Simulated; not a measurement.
SrH$_{2}$O$_{2}$

```xyz
20
Lattice="9.5938 0.0000 0.0000 0.0000 3.8054 0.0000 0.0000 0.0000 5.8213" Properties=species:S:1:pos:R:3 pbc="T T T"
Sr    3.2755    2.8540    3.5291
Sr    6.3183    0.9513    2.2923
Sr    1.5214    0.9513    0.6184
Sr    8.0724    2.8540    5.2029
H     0.1751    2.8540    2.1514
H     9.4187    0.9513    3.6700
H     4.6218    0.9513    5.0621
H     4.9720    2.8540    0.7593
H     3.8900    0.9513    1.0152
H     5.7038    2.8540    4.8061
H     0.9069    2.8540    3.9259
H     8.6869    0.9513    1.8954
O     5.9473    2.8540    0.6792
O     3.6465    0.9513    5.1421
O     8.4434    0.9513    3.5899
O     1.1504    2.8540    2.2314
O     3.7711    0.9513    2.0093
O     5.8226    2.8540    3.8121
O     1.0258    2.8540    4.9200
O     8.5680    0.9513    0.9014
```

Space group Pnma; a structure from a database of computed crystals, not necessarily the ambient phase.

The calculation used DFT LDA, scalar-relativistic, plane waves, PAW.

Question: Predict the valence pseudo-density and electron localisation function between the atoms.

Answer: O–H (0.98 Å): ρ at the midpoint is about 3.6 e/Å³; the ELF climbs to about 0.95 towards the hydrogen, as it does in any bond to H; a covalent bond by its length.
Sr–O (2.56 Å): ρ is about 0.24 e/Å³ halfway; the ELF peaks at about 0.85 in the valence shell of O, 0.7 Å from its nucleus, and drops to about 0.10 between the two atoms: a closed-shell, largely ionic contact.

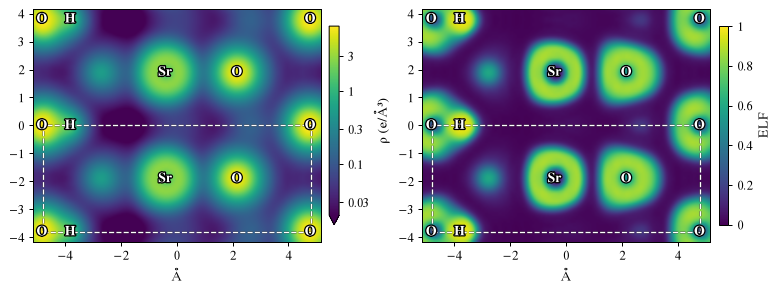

Computed valence pseudo-density and electron localisation function on the (001) plane of the conventional cell, in this order. Atoms just off the plane (H, 0.3 Å away) can leave unmarked features too.

The density is the valence pseudo-density of a PAW calculation; it isn't the true density close to the nuclei.

Run time: the LDA cell relaxation behind this (20 atoms in its input) took 94 s of wall time on 8 threads of Intel Xeon at 2.5 GHz (Skylake/Cascade Lake), with a peak memory of 1.1 GiB. Launch command: `dft run input.yaml --threads 8 --pin off --max-ram 22528MiB --backend cpu --events-out ev --progress --plain --runs-dir out`. The host was shared, and the program was a development build.
